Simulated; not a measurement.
# GaSb: infrared lines

GaSb, cubic, space group F4̄3m (No. 216), with a = 6.049 Å. The modes were computed with LDA from force constants that density-functional perturbation theory gave on 4 × 4 × 4 wavevectors (a plane-wave cutoff of 420 eV and 12 × 12 × 12 k-points), at the computed lattice constants. Each line is drawn with a width of 8 cm⁻¹, chosen for the plot; the lines are those of transverse modes, and the longitudinal ones of polar modes lie higher.

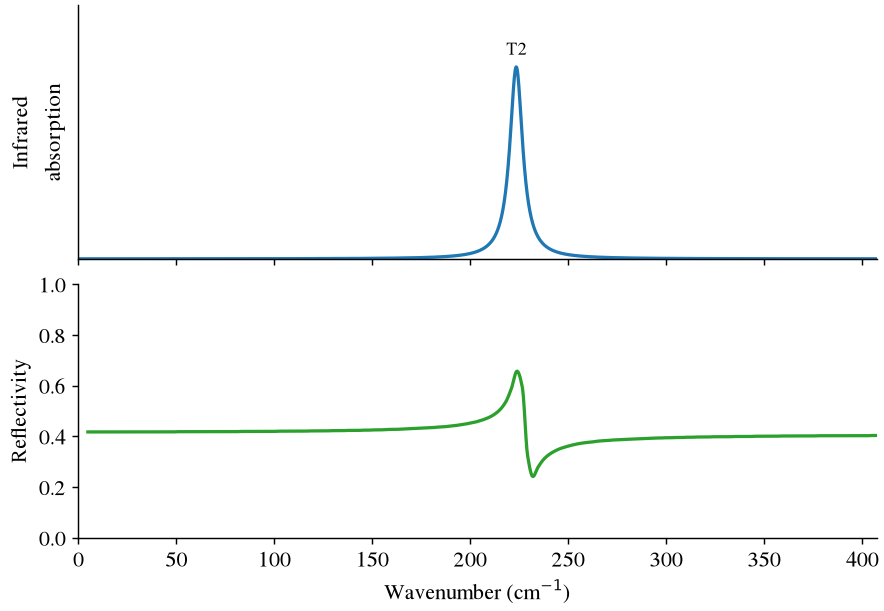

With two atoms in the primitive cell there are 3 optical modes. The two transverse ones lie at 223.6 cm⁻¹; the longitudinal one is lifted by its electric field. The reflectivity treats each mode as an oscillator whose damping is assumed to be 2 % of its frequency.

The run (DFPT phonons, LDA, GaSb, 2 atoms, k-mesh 12×12×12, cutoff 420 eV, q-mesh 4×4×4) took 5.5 min on 4 threads of Arm Neoverse V2, shared host.
